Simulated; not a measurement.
# GaCuSe2 (I-42d): G0W0 against the exchange fraction of its start, part 2 of 2

Aim: G0W0 for GaCuSe2 (I-42d) as the exact-exchange fraction of the start is raised.

G0W0 on a series of starts, plane waves, PAW. Known limits of the many-body steps: not at the basis limit; mesh may overstate the screening; d shell near the gap, gap tends to lie low; no spin-orbit coupling; coarse k mesh.

So far. Step 5 (Start PBE with 50 % exact exchange): Against the run with 4×4×4 mesh, 726 empty bands, screening to 150 eV, PAW set soft_1 files on PBE with 40 % exact exchange, the gap moves by +0.29 eV, while the start moved by +0.81 eV.

In doubt: one-shot GW on d or f shells is unsure, so the values of those runs are not to be relied on; masses and optical values from hybrid runs of this build are listed as unsure, which bears on the screening that GW takes from such a start.

### Step 6. Start PBE with 60 % exact exchange

This step: G0W0 on PBE with a share 0.6 of exact exchange, plane waves, PAW; PAW set soft_1.

Contents of input.yaml:

```yaml
crystal:
  lattice:
    - [-2.80955, 2.80955, 5.513]
    - [2.80955, -2.80955, 5.513]
    - [2.80955, 2.80955, -5.513]
  atoms:
    - { symbol: Ga, position: [0.5, 0.5, 0.0] }
    - { symbol: Ga, position: [0.25, 0.75, 0.5] }
    - { symbol: Cu, position: [0.0, 0.0, 0.0] }
    - { symbol: Cu, position: [0.75, 0.25, 0.5] }
    - { symbol: Se, position: [0.375, 0.37562, 0.50062] }
    - { symbol: Se, position: [0.62438, 0.125, 0.99938] }
    - { symbol: Se, position: [0.875, 0.87438, 0.49938] }
    - { symbol: Se, position: [0.12562, 0.625, 0.00062] }
kpoints:
  mp_grid: { grid: [4, 4, 4] }
hamiltonian:
  xc: { exchange: pbe, correlation: pbe, exx: { coeff: 0.6 } }
  pseudopotentials: { kind: paw, paw: { folder: soft_1 } }
scf:
  occupations: { method: fixed }
gw:
  n_empty_bands: 726
  ecut_chi: 150.0
  qp_bands: [v2, c2]
  qp_kpoints: band_edges
  screening: { model: contour_deformation }
```

Launch:

```console
> dft run input.yaml --threads 2 --pin off --max-ram 92160MiB --backend cuda --events-out ev --progress --plain --runs-dir out --devices 1 --max-vram 13GiB
```

Numbers of over 12 decimals in the logs are rounded to 6 here.

The log of the run:

```text
GPUs: using 1 of 1 available (devices: 1).
[...]
GPU FFT provider: cuFFT
GPU libraries: cuBLAS 13.8.2, cuFFT 12.4.0, cuSOLVER 12.3.4
Crystal: 8 atoms, lattice volume = 174.069 Å³
Basis set: ecut = 420 eV, 3451 PW (Γ)
Bands: 77, of which v1, the nominal top of the filled ones, is band 64 counted from 1 (63 counted from 0)
Symmetry: 8 space group operations
[...]
k-points: 13 of 64 (time reversal used)
[...]
1    65     12.0468   -10.3016    -3.4722   -12.9872  0.8563    11.2630    11.2602  root
     1    66     12.3576    -8.7474    -3.2347   -11.2873  0.8609    11.6651    11.6628  root
[...]
12    63      4.3824   -25.4256     2.6467   -24.4830  0.8296     6.0698     6.0866  root
    12    64      4.3824   -25.4256     2.6467   -24.4830  0.8296     6.0698     6.0866  root
    12    65     11.7771    -7.5778    -3.0893   -10.0164  0.8660    11.1283    11.1264  root
    12    66     11.7771    -7.5778    -3.0893   -10.0164  0.8660    11.1283    11.1264  root
[key lines of the parts left out:]
Free energy (F): -42712.124024 eV
Fermi energy:    5.769507 eV
```

It took 5.3 min on 1 × NVIDIA H100 80GB HBM3 (shared by 6 runs) with 2 threads of AMD EPYC 7R13 (Zen 3), shared host; peak memory 3.7 GiB.

This step gave:

```
bands summed                                 : 790
RPA ε∞ on this mesh (eigenvalues)            : 3.846, 3.846, 3.847
plane waves in the screening matrix          : 727
G0W0 gap on the mesh                         : 2.622 eV
k of the valence top                         : 0, 0, 0
k of the conduction bottom                   : 0, 0, 0
starting gap on the mesh                     : 4.869 eV
least direct G0W0 gap on the computed points : 2.622 eV
```

Against the run with 4×4×4 mesh, 726 empty bands, screening to 150 eV, PAW set soft_1 files on PBE with 50 % exact exchange, the gap moves by +0.29 eV, while the start moved by +0.82 eV.

### Step 7. Start PBE with 90 % exact exchange

This step: G0W0 on PBE with a share 0.9 of exact exchange, plane waves, PAW; PAW set soft_1.

input.yaml: that of step 6 with these lines changed.

```diff
@@ -17,3 +17,3 @@
 hamiltonian:
-  xc: { exchange: pbe, correlation: pbe, exx: { coeff: 0.6 } }
+  xc: { exchange: pbe, correlation: pbe, exx: { coeff: 0.9 } }
   pseudopotentials: { kind: paw, paw: { folder: soft_1 } }
```

The log of the run:

```text
GPUs: using 1 of 1 available (devices: 1).
[...]
GPU FFT provider: cuFFT
GPU libraries: cuBLAS 13.8.2, cuFFT 12.4.0, cuSOLVER 12.3.4
Crystal: 8 atoms, lattice volume = 174.069 Å³
Basis set: ecut = 420 eV, 3451 PW (Γ)
Bands: 77, of which v1, the nominal top of the filled ones, is band 64 counted from 1 (63 counted from 0)
Symmetry: 8 space group operations
[...]
k-points: 13 of 64 (time reversal used)
[...]
1    65     13.1031    -9.6354    -3.2887   -11.4354  0.8808    11.6216    11.6144  root
     1    66     13.1717    -7.7471    -3.0300    -9.5821  0.8859    11.9813    11.9767  root
[...]
12    63      2.8218   -22.5207     1.8302   -23.4444  0.8645     5.5484     5.5757  root
    12    64      2.8218   -22.5207     1.8302   -23.4444  0.8645     5.5484     5.5757  root
    12    65     12.4439    -6.8482    -2.9171    -8.7086  0.8893    11.3907    11.3871  root
    12    66     12.4439    -6.8482    -2.9171    -8.7086  0.8893    11.3907    11.3871  root
[key lines of the parts left out:]
Free energy (F): -42721.752617 eV
Fermi energy:    4.334399 eV
```

Wall time 4.8 min (1 × NVIDIA H100 80GB HBM3 (shared by 6 runs) with 2 threads); peak memory 3.7 GiB; 6 min of CPU time.

This step gave:

| Quantity | Value |
| --- | --- |
| bands summed | 790 |
| RPA ε∞ on this mesh (eigenvalues) | 3.095, 3.095, 3.097 |
| plane waves in the screening matrix | 727 |
| G0W0 gap on the mesh | 3.455 eV |
| k of the valence top | 0, 0, 0 |
| k of the conduction bottom | 0, 0, 0 |
| starting gap on the mesh | 7.390 eV |
| least direct G0W0 gap on the computed points | 3.455 eV |

Against the run with 4×4×4 mesh, 726 empty bands, screening to 150 eV, PAW set soft_1 files on PBE with 60 % exact exchange, the gap moves by +0.83 eV, while the start moved by +2.52 eV.

### Step 8. Start Hartree-Fock

This step: G0W0 on Hartree-Fock, plane waves, PAW; PAW set soft_1.

input.yaml: that of step 7 with these lines changed.

```diff
@@ -17,3 +17,3 @@
 hamiltonian:
-  xc: { exchange: pbe, correlation: pbe, exx: { coeff: 0.9 } }
+  xc: hf
   pseudopotentials: { kind: paw, paw: { folder: soft_1 } }
```

The log of the run:

```text
GPUs: using 1 of 1 available (devices: 1).
[...]
GPU FFT provider: cuFFT
GPU libraries: cuBLAS 13.8.2, cuFFT 12.4.0, cuSOLVER 12.3.4
Crystal: 8 atoms, lattice volume = 174.069 Å³
Basis set: ecut = 420 eV, 3451 PW (Γ)
Bands: 77, of which v1, the nominal top of the filled ones, is band 64 counted from 1 (63 counted from 0)
Symmetry: 8 space group operations
[...]
k-points: 13 of 64 (time reversal used)
[...]
1    65     14.9219    -9.5787    -3.0685    -9.5949  0.8878    11.8949    11.8695  root
     1    66     15.0160    -7.6700    -2.8180    -7.6837  0.8927    12.2332    12.2117  root
[...]
12    63      3.7654   -21.9010     1.8116   -21.8862  0.8738     5.5514     5.5622  root
    12    64      3.7654   -21.9010     1.8116   -21.8862  0.8738     5.5514     5.5622  root
    12    65     14.3170    -6.6675    -2.7122    -6.6810  0.8960    11.6379    11.6183  root
    12    66     14.3170    -6.6675    -2.7122    -6.6810  0.8960    11.6379    11.6183  root
[key lines of the parts left out:]
Free energy (F): -42385.074793 eV
Fermi energy:    5.299781 eV
```

The job ended after 4.5 min (1 × NVIDIA H100 80GB HBM3 (shared by 6 runs) with 2 threads; peak memory 3.7 GiB).

Numbers from this step:

```
bands summed                                 : 790
RPA ε∞ on this mesh (eigenvalues)            : 2.895, 2.895, 2.896
plane waves in the screening matrix          : 727
G0W0 gap on the mesh                         : 3.717 eV
k of the valence top                         : 0, 0, 0
k of the conduction bottom                   : 0, 0, 0
starting gap on the mesh                     : 8.307 eV
least direct G0W0 gap on the computed points : 3.717 eV
```

Against the run with 4×4×4 mesh, 726 empty bands, screening to 150 eV, PAW set soft_1 files on PBE with 90 % exact exchange, the gap moves by +0.26 eV, while the start moved by +0.92 eV.

### Step 9. The series

All with 4×4×4 mesh, 726 empty bands, screening to 150 eV, PAW set soft_1 files. The hybrids mix exact exchange into PBE; the row at zero is PBE, and that at one is Hartree-Fock, without correlation. Times are wall times on 1 × NVIDIA H100 80GB HBM3 (shared by 6 runs) with 2 threads of AMD EPYC 7R13 (Zen 3), shared host, good to a factor of about two.

```tsv
exact-exchange fraction	starting gap (eV)	G0W0 gap (eV)	shift (eV)	mean RPA ε∞	time
0	0.23	0.69	+0.46	75.82	1.8 min
0.05	0.57	0.92	+0.34	16.71	3.3 min
0.4	3.23	2.04	−1.20	4.74	3.9 min
0.5	4.04	2.33	−1.71	4.23	4.7 min
0.6	4.87	2.62	−2.25	3.85	5.3 min
0.9	7.39	3.46	−3.93	3.10	4.8 min
1	8.31	3.72	−4.59	2.90	4.5 min
```

The parts of the quasiparticle energy at the two band edges (eV; QP = start + Σx + Σc − Vxc):

```tsv
run	edge	start	Σx	Σc	Vxc	Z	QP
PBE	valence top	8.54	-31.69	4.60	-26.75	0.67	8.20
PBE	conduction bottom	8.77	-11.19	-3.57	-14.89	0.73	8.90
Hartree-Fock	valence top	5.30	-22.69	1.58	-22.66	0.88	6.86
Hartree-Fock	conduction bottom	13.61	-8.89	-3.06	-8.92	0.89	10.58
```

For a hybrid start, Vxc holds its share of exact exchange.

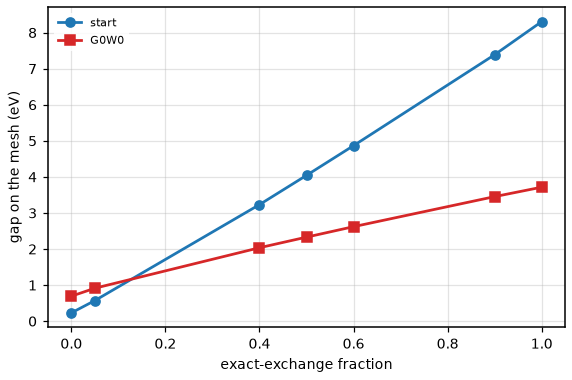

Starting and G0W0 gaps against the exact-exchange fraction.

### Step 10. Results

```json
{
 "PBE": "start 0.23 eV, G0W0 0.69 eV",
 "PBE with 5 % exact exchange": "start 0.57 eV, G0W0 0.92 eV",
 "PBE with 40 % exact exchange": "start 3.23 eV, G0W0 2.04 eV",
 "PBE with 50 % exact exchange": "start 4.04 eV, G0W0 2.33 eV",
 "PBE with 60 % exact exchange": "start 4.87 eV, G0W0 2.62 eV",
 "PBE with 90 % exact exchange": "start 7.39 eV, G0W0 3.46 eV",
 "Hartree-Fock": "start 8.31 eV, G0W0 3.72 eV",
 "known limits": "not at the basis limit; mesh may overstate the screening; d shell near the gap, gap tends to lie low; no spin-orbit coupling; coarse k mesh"
}
```

What this shows: From 0 to 1 the starting gap changes by +8.08 eV and the G0W0 gap by +3.02 eV, while the mean ε∞ goes from 75.82 to 2.90. Against experiment, by G0W0@PBE: the gap of 0.69 eV lies −1.03 eV from the measured 1.72 eV (transport, 2018); the gap of 0.69 eV lies −1.01 eV from the measured 1.7 eV (transport, 2018). The fundamental gap at the top of the series is 3.72 eV. These are gaps on a coarse mesh. The calculation has static nuclei and no excitons; a measured gap holds zero-point and thermal motion, which mostly lowers it. Bands and cutoff are finite, so the gap is not at the basis limit. The miss can reach some tenths of an eV and take either sign; the mesh is an error of its own. The 4×4×4 mesh is coarse for this cell (its supercell is 27 Å along the shortest edge). The RPA ε∞ on it, from the PBE start, is 45.69 and 136.09; such meshes misread the long-range screening, most where the gap is narrow. The program warns that the mesh is coarse for exact exchange, which bears on the hybrid start's gap. For the PBE start: The RPA ε∞ on this mesh reaches over 25; with a narrow direct gap a coarse mesh can overstate it, and the correction is then too small. A d shell, filled or nearly so, lies near the gap. One-shot GW converges very slowly in bands there, not always from below, and on a semilocal start the gap tends to come out low; starts rich in exact exchange can overshoot instead. The many-body steps are scalar-relativistic: spin-orbit coupling is not in them.

[Paths, hosts, dates, memory and timing lines, banners, echoed tables and standing remarks are left out of the program output.]

[Logs are printed without paths, hosts, clocks, repeated set-up lines and the standing remarks that a program may print on its own settings, such as how far it seeks lower states.]

[Runs of the session that timed out or met a known fault of the program may be left out.]

[Cells called generated may have been cut or substituted from an entry of the Crystallography Open Database or the Materials Project.]

[Hosts, paths, dates, database ids (printed as entryN), source tags and the programs' standing remarks are cut or masked in the printed files.]
